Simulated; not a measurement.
## LuSi$_{7}$O$_{16}$: single-point calculation (part 1 of 2)

LuSi$_{7}$O$_{16}$ (defect cell, 24 atoms in the cell), computed with DFT, r2SCAN, dispersion d4, plane waves, PAW, spin-polarised.

The structure derives from a Materials Project entry.

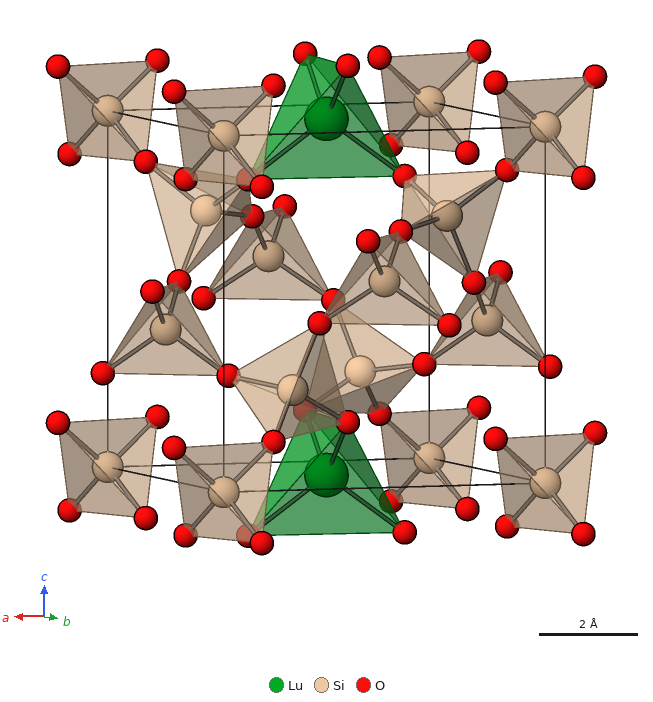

The structure as given in the input (polyhedral view of the cell of the calculation, seen at an oblique angle; polyhedra are completed across the faces of the cell).

**Key numbers**

```csv
quantity,value
outcome,converged
electrons treated,149
free energy,−28344.2428 eV
Fermi energy,1.688 eV
gap on the k-point mesh,0.20 eV
net moment of the cell,1.00 μB
integrated absolute moment,1.17 μB
largest force (length of the vector),0.039 eV/Å
hardware,"8 threads of Arm Neoverse V1, 24 GiB of memory available, shared host"
wall time,13 s (CPU time 97 s)
peak memory,1.1 GiB
```

**Notes**

Settings chosen away from the usual ones: scf.mixing.algorithm set to anderson; scf.mixing.beta set to 0.9; hamiltonian.dispersion set to d4. Warnings of the run: the state was not tested for a lower one.

**The input**
```yaml
crystal:
  lattice:
    - [4.9487820567, 4.9487820567, 0.0]
    - [4.9487820567, -4.9487820567, 0.0]
    - [0.0, 0.0, -7.3178531916]
  atoms:
    - { symbol: Lu, position: [0.5, 0.5, 0.0], spin: 0.2 }
    - { symbol: Si, position: [0.5, 0.0, 0.5789799063] }
    - { symbol: Si, position: [0.0, 0.0, 0.0] }
    - { symbol: Si, position: [0.0, 0.5, 0.4210200937] }
    - { symbol: Si, position: [0.2873775838, 0.2019334166, 0.2650086159] }
    - { symbol: Si, position: [0.2019334166, 0.7126224162, 0.7349913841] }
    - { symbol: Si, position: [0.7126224162, 0.7980665834, 0.2650086159] }
    - { symbol: Si, position: [0.7980665834, 0.2873775838, 0.7349913841] }
    - { symbol: O, position: [0.1566399938, 0.3925570757, 0.2950614648] }
    - { symbol: O, position: [0.0556079788, 0.8253474044, 0.8676893664] }
    - { symbol: O, position: [0.6653591128, 0.8990324151, 0.4582518224] }
    - { symbol: O, position: [0.7364785213, 0.4811726219, 0.8345347592], spin: 0.2 }
    - { symbol: O, position: [0.4811726219, 0.2635214787, 0.1654652408], spin: 0.2 }
    - { symbol: O, position: [0.3925570757, 0.8433600062, 0.7049385352] }
    - { symbol: O, position: [0.8253474044, 0.9443920212, 0.1323106336] }
    - { symbol: O, position: [0.8990324151, 0.3346408872, 0.5417481776] }
    - { symbol: O, position: [0.1746525956, 0.0556079788, 0.1323106336] }
    - { symbol: O, position: [0.1009675849, 0.6653591128, 0.5417481776] }
    - { symbol: O, position: [0.5188273781, 0.7364785213, 0.1654652408], spin: 0.2 }
    - { symbol: O, position: [0.6074429243, 0.1566399938, 0.7049385352] }
    - { symbol: O, position: [0.3346408872, 0.1009675849, 0.4582518224] }
    - { symbol: O, position: [0.2635214787, 0.5188273781, 0.8345347592], spin: 0.2 }
    - { symbol: O, position: [0.8433600062, 0.6074429243, 0.2950614648] }
    - { symbol: O, position: [0.9443920212, 0.1746525956, 0.8676893664] }
  host:
    lattice:
      - [-2.4743910284, 2.4743910284, 3.6589265958]
      - [2.4743910284, -2.4743910284, 3.6589265958]
      - [2.4743910284, 2.4743910284, -3.6589265958]
    atoms:
      - { symbol: Si, position: [0.0, 0.0, 0.0] }
      - { symbol: Si, position: [0.75, 0.25, 0.5] }
      - { symbol: O, position: [0.375, 0.2224564947, 0.3474564947] }
      - { symbol: O, position: [0.9724564947, 0.625, 0.8474564947] }
      - { symbol: O, position: [0.7775435053, 0.125, 0.1525435053] }
      - { symbol: O, position: [0.875, 0.0275435053, 0.6525435053] }
basis:
  ecutwfc: 500
  xc_grid: 3
kpoints:
  mp_grid: { grid: [2, 2, 2], shift: [0.5, 0.5, 0.5] }
hamiltonian:
  xc: r2scan
  dispersion: d4
scf:
  occupations: { method: gaussian, width: 0.02 }
  lower_state_search: "off"
  mixing: { algorithm: anderson, beta: 0.9 }
output:
  forces: true
  eigenvalues: true
magnetization:
  spin_polarized: true
```

Run as:
```bash
dft run input.yaml --threads 8 --pin off --max-ram 14336MiB --backend cpu --events-out ev --progress --plain --runs-dir out
```

**Output**
```
Engine: dft, aarch64-unknown-linux-gnu
Pseudopotentials: kind: paw
Pseudopotential: Lu, paw, valence charge 25, recommended cutoff 500 eV (meta_gga), Lu.paw
Pseudopotential: Si, paw, valence charge 4, recommended cutoff 500 eV (meta_gga), Si.paw
Pseudopotential: O, paw, valence charge 6, recommended cutoff 500 eV (meta_gga), O.paw
Functional definition: r2SCAN
  parameter k0 = 0.174
  parameter k1 = 0.065
  parameter a1 = 4.9479
  exchange = r2scan_x(k0 = k0, k1 = k1, a1 = a1)
  correlation = r2scan_c
Crystal: 24 atoms, lattice volume = 358.435 Å³
Basis set: ecut = 500 eV, 9111 PW (Γ), exchange–correlation on 162×162×162 points (27 copies of the dense FFT grid, shifted against one another)
Bands: 99, of which v1, the nominal top of the filled ones, is band 75 counted from 1 (74 counted from 0)
Symmetry: 4 space group operations
Space group: P-4 (ITA 81), of the structure as read, at distance tolerance 7.1e-5 Å
Magnetic group: BNS 81.33 (UNI 693), of the structure as read, at distance tolerance 7.1e-5 Å
k-points: 1 of 8 (time reversal used)
Non-local potential: Lu, projectors of the file, l = 0: 3, l = 1: 2, l = 2: 2, l = 3: 3
Non-local potential: Si, projectors of the file, l = 0: 2, l = 1: 2, l = 2: 2
Non-local potential: O, projectors of the file, l = 0: 2, l = 1: 2, l = 2: 1
PAW form: soft (Blöchl's): semilocal exchange-correlation on the pseudo side does not see the compensation charge
PAW frozen core: Lu, regenerated for the run's functional (the file was generated under x = pbe(κ = 0.804, μ = 0.2195149727645171), c = pbe(β = 0.06672455060314922))
PAW frozen core: Si, regenerated for the run's functional (the file was generated under x = pbe(κ = 0.804, μ = 0.2195149727645171), c = pbe(β = 0.06672455060314922))
PAW frozen core: O, regenerated for the run's functional (the file was generated under x = pbe(κ = 0.804, μ = 0.2195149727645171), c = pbe(β = 0.06672455060314922))
PAW one-centre angular grid: Lu, 974 points (default); XC on 160 Gauss nodes
PAW one-centre angular grid: Si, 302 points (default); XC on 160 Gauss nodes
PAW one-centre angular grid: O, 302 points (default); XC on 160 Gauss nodes
Initial density: superposition of atomic densities (chi_scale 0.1, normalization cell, long waves kept (reshape's long-wave potential 0.45 eV rms))
Starting moments: Σ|m| = 1 μB on 5 of 24 sites
Initial wavefunctions: pseudopotential atomic-orbital guess
Functional: x = r2scan, c = r2scan; τ floored in thin density (d = 2e-4 eV/Å³)
```
